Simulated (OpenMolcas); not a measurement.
# Multiconfigurational calculation, with input and output: Pr⁴⁺

Pr⁴⁺, among 6 point charges of −1 e at 2.5 Å, octahedron (Oh), whose field is part of the energies. Computed at this level: state-averaged CASSCF, active space 1 electron in the shell 4f, basis ANO-RCC-VDZP, DKH2 scalar Hamiltonian, spin-orbit coupling by RASSI with atomic mean-field integrals (OpenMolcas).

The input:
```
&GATEWAY
Coord
1

Pr 0.0 0.0 0.0
Basis=ANO-RCC-VDZP
Group=XYZ
NoMove
AngMom=0.0 0.0 0.0
AMFI
XField
3 Angstrom 0
2.500000 0.000000 0.000000 -1.000000
0.000000 2.500000 0.000000 -1.000000
0.000000 0.000000 2.500000 -1.000000
&SEWARD
&RASSCF
FileOrb=start.orb
Symmetry=2
Spin=2
nActEl=1 0 0
Inactive=15 12
Ras2=0 7
CIRoot=7 7 1
SDav=7
CIMx=300
Iter=120 100
PrWF=0.3
OrbListing=Nothing
MaxOrb=0
>>> COPY $Project.JobIph JOB001
&RASSI
NrOfJobIphs=1 7
1 2 3 4 5 6 7
IphNames
JOB001
EJob
SpinOrbit
DIPRint=1.0
SOCoupling=1000.0
Subsets=2
Property=9
'ANGMOM' 1 'ANGMOM' 2 'ANGMOM' 3 'MLTPL  1' 1 'MLTPL  1' 2 'MLTPL  1' 3
'AMFI' 1 'AMFI' 2 'AMFI' 3
SOProperty=3
'ANGMOM' 1 'ANGMOM' 2 'ANGMOM' 3
```

The file start.orb holds starting orbitals from an earlier step. A driver script formed the levels outside the program, from RASSI's spin-orbit matrix and the active-space energies, averaged over the components of each term or state.

Command:
```bash
OMP_NUM_THREADS=1 MOLCAS_MEM=2252 MOLCAS_PROJECT=a pymolcas a.inp > a.log  # once for each step of the input, in one work folder
```

Log (extracts):
```
--- SEWARD ---
Basis set label: PR.ANO-RCC...7S6P4D2F1G.

      Electronic valence basis set:
      ------------------
      Associated Effective Charge  59.000000 au
      Associated Actual Charge     59.000000 au
      Nuclear Model: Point charge

      Shell  nPrim  nBasis  Cartesian Spherical Contaminant
         s      25       7        X
         p      22       6        X
         d      15       4                 X
         f      11       2                 X
         g       4       1                 X
                  Relativistic Douglas-Kroll-Hess integrals:
                    - DKH order of Hamiltonian: 2
                    - DKH order of Properties : 0
                  Atomic mean-field integrals
--- RASSCF ---
Wave function specifications:
      -----------------------------

      Number of closed shell electrons          54
      Number of electrons in active shells       1
      Max number of holes in RAS1 space          0
      Max nr of electrons in RAS3 space          0
      Number of inactive orbitals               27
      Number of active orbitals                  7
      Number of secondary orbitals              34
      Spin quantum number                      0.5
      State symmetry                             2
Orbital specifications:
      -----------------------

      Symmetry species                           1   2
                                                ag  au
      Frozen orbitals                            0   0
      Inactive orbitals                         15  12
      Active orbitals                            0   7
      RAS1 orbitals                              0   0
      RAS2 orbitals                              0   7
      RAS3 orbitals                              0   0
      Secondary orbitals                        21  13
      Deleted orbitals                           0   0
      Number of basis functions                 36  32
      Number of CSFs                             7
      Number of root(s) required                 7
      Iter CI   SX   CI       RASSCF       Energy    max ROT     max BLB   max BLB  Level Ln srch  Step   QN
          iter iter root      energy       change     param      element    value   shift minimum  type update
 Nr of preliminary CI iterations:   1
      Total energies have been shifted. Add                -9000.00 au
        1   1    7    0  -231.87801247    0.00E+00  -1.78E-01*  10  23 2 -4.52E-01*  0.00   0.00    SX    NO
        2   1    6    0  -232.17293953   -2.95E-01* -6.97E-02   10  23 1  8.95E-02*  0.11   0.00    SX    NO
        3   1    6    0  -232.18265444   -9.71E-03* -2.86E-02   12  25 2 -1.62E-02*  0.04   0.00    SX    NO
        4   1    5    0  -232.18353690   -8.82E-04*  1.31E-02   10  23 1  7.36E-03*  0.07   0.00    SX    NO
        5   1    5    0  -232.18365621   -1.19E-04* -9.97E-03   12  25 1 -2.57E-03*  0.06   0.66    QN   YES
        6   1    5    0  -232.18370210   -4.59E-05* -3.44E-03   14  27 1 -7.32E-04*  0.07   0.87    QN   YES
        7   1    5    0  -232.18370543   -3.33E-06*  8.63E-04   13  26 1  6.84E-04*  0.07   0.64    QN   YES
        8   1    4    0  -232.18370728   -1.85E-06* -4.07E-05   12  16 2  8.64E-05   0.07   1.01    QN   YES
        9   1    4    0  -232.18370730   -1.57E-08* -3.83E-05   12  16 2  4.37E-05   0.07   1.84    QN   YES
       10   1    3    0  -232.18370730   -5.13E-09   1.20E-06   12  22 2 -7.65E-07   0.07   1.01    QN   YES
      Convergence after 10 iterations
       11   1    3    0  -232.18370730   -7.28E-12   1.20E-06   12  22 2 -1.38E-07   0.07   1.01    QN   YES
      Natural orbitals and occupation numbers for root  1
      sym 2:   0.000000   1.000000  -0.000000   0.000000   0.000000   0.000000   0.000000
      Natural orbitals and occupation numbers for root  2
      sym 2:  -0.000000  -0.000000   0.000000   0.000000   0.000000   1.000000  -0.000000
      Natural orbitals and occupation numbers for root  3
      sym 2:  -0.000000   0.000000  -0.000000   0.000000   1.000000  -0.000000  -0.000000
::    RASSCF root number  1 Total energy:  -9232.18475751
::    RASSCF root number  2 Total energy:  -9232.18395022
::    RASSCF root number  3 Total energy:  -9232.18395022
::    RASSCF root number  4 Total energy:  -9232.18395022
::    RASSCF root number  5 Total energy:  -9232.18311432
::    RASSCF root number  6 Total energy:  -9232.18311432
::    RASSCF root number  7 Total energy:  -9232.18311432
--- RASSI ---
SPIN-FREE ENERGIES:
  (Shifted by EMIN (a.u.) =      -9232.1847575094)

 SF State       Relative EMIN(au)   Rel lowest level(eV)    D:o, cm**(-1)      L_eff

     1             0.0000000000        0.0000000000              0.0000         3.0
     2             0.0008072879        0.0219674233            177.1792         3.0
     3             0.0008072879        0.0219674233            177.1792         3.0
     4             0.0008072879        0.0219674233            177.1792         3.0
     5             0.0016431894        0.0447134602            360.6384         3.0
     6             0.0016431894        0.0447134602            360.6384         3.0
     7             0.0016431894        0.0447134602            360.6384         3.0
     Dipole printing threshold changed to   1.00000000E+00
Eigenvalues of complex Hamiltonian:
   -----------------------------------
  (Shifted by EMIN (a.u.) =      -9232.1847575094)

 SO State       Relative EMIN(au)   Rel lowest level(eV)    D:o, cm**(-1)     J-value

     1            -0.0077307137        0.0000000000              0.0000         2.0
     2            -0.0077307137        0.0000000000              0.0000         2.0
     3            -0.0068558133        0.0238072528            192.0184         2.5
     4            -0.0068558133        0.0238072528            192.0184         2.5
     5            -0.0068558133        0.0238072525            192.0184         1.4
     6            -0.0068558133        0.0238072525            192.0184         1.4
     7             0.0064917633        0.3870133153           3121.4729         2.8
     8             0.0064917633        0.3870133153           3121.4729         2.8
     9             0.0072582323        0.4078700007           3289.6934         2.5
    10             0.0072582323        0.4078700007           3289.6934         2.5
    11             0.0072582323        0.4078700010           3289.6934         3.1
    12             0.0072582323        0.4078700010           3289.6934         3.1
    13             0.0077855443        0.4222188897           3405.4250         2.8
    14             0.0077855443        0.4222188897           3405.4250         2.8
Weights of the five most important spin-orbit-free states for each spin-orbit state.

 SO State  Total energy (au)           Spin-free states, spin, and weights
 -------------------------------------------------------------------------------------------------------
    1        -0.007731       1 0.5  0.4564    4 0.5  0.1812    3 0.5  0.1812    2 0.5  0.1812    5 0.5  0.0000
    2        -0.007731       1 0.5  0.4564    4 0.5  0.1812    3 0.5  0.1812    2 0.5  0.1812    5 0.5  0.0000
    3        -0.006856       7 0.5  0.4091    4 0.5  0.1930    3 0.5  0.1794    5 0.5  0.1116    6 0.5  0.0948
    4        -0.006856       7 0.5  0.4091    4 0.5  0.1930    3 0.5  0.1794    5 0.5  0.1115    6 0.5  0.0948
    5        -0.006856       6 0.5  0.3155    5 0.5  0.2987    2 0.5  0.2442    3 0.5  0.0770    4 0.5  0.0634
    6        -0.006856       6 0.5  0.3155    5 0.5  0.2987    2 0.5  0.2442    3 0.5  0.0769    4 0.5  0.0634
    7         0.006492       1 0.5  0.5436    2 0.5  0.1521    3 0.5  0.1521    4 0.5  0.1521    5 0.5  0.0000
    8         0.006492       1 0.5  0.5436    2 0.5  0.1521    3 0.5  0.1521    4 0.5  0.1521    5 0.5  0.0000
    9         0.007258       4 0.5  0.3041    3 0.5  0.2920    7 0.5  0.2559    5 0.5  0.0675    6 0.5  0.0612
   10         0.007258       4 0.5  0.3073    3 0.5  0.2889    7 0.5  0.2558    5 0.5  0.0691    6 0.5  0.0597
   11         0.007258       2 0.5  0.3910    6 0.5  0.1952    5 0.5  0.1889    3 0.5  0.1183    4 0.5  0.1062
   12         0.007258       2 0.5  0.3911    6 0.5  0.1967    5 0.5  0.1873    3 0.5  0.1214    4 0.5  0.1030
```

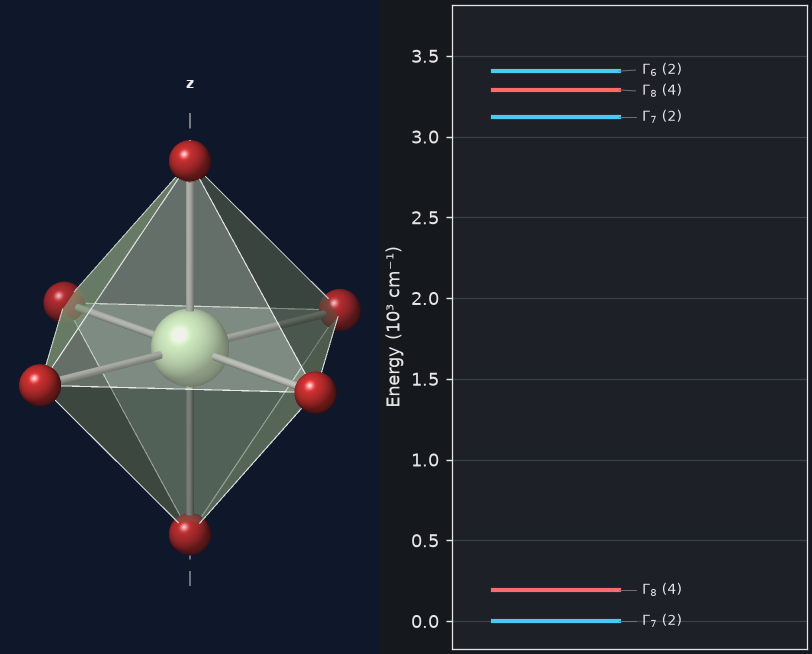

Fig. 1: Pr⁴⁺ (4f) among 6 point charges of −1 e at 2.5 Å, arranged as: octahedron (Oh), with its levels. Labels give the representation in O, Td, D4 or D3 as the site allows (double group for half-integer spin) where it could be assigned and, in brackets, the degeneracy; spin-free states, where drawn, share the zero of the spin-orbit levels. The ground level is Γ₇, a Kramers doublet, 100 % from states of spin multiplicity 2, effective J = 2.50, with |mJ| = 3/2 the largest share (83 %). Its principal g values are 1.39, 1.39 and 1.39, isotropic. The next level lies at 192 cm⁻¹ (Γ₈). The lowest J multiplet spreads over 192 cm⁻¹.

Results in brief:

- outcome: converged
- energy of the lowest spin-free term: −9232.18476 hartree
- energy of the lowest spin-orbit level: −9232.19249 hartree
- largest spread among components of a term: 0.0 cm⁻¹
- hardware: 1 CPU thread, shared host
- wall time: 2.5 s

Remarks:

To bear in mind: point charges have no covalency.
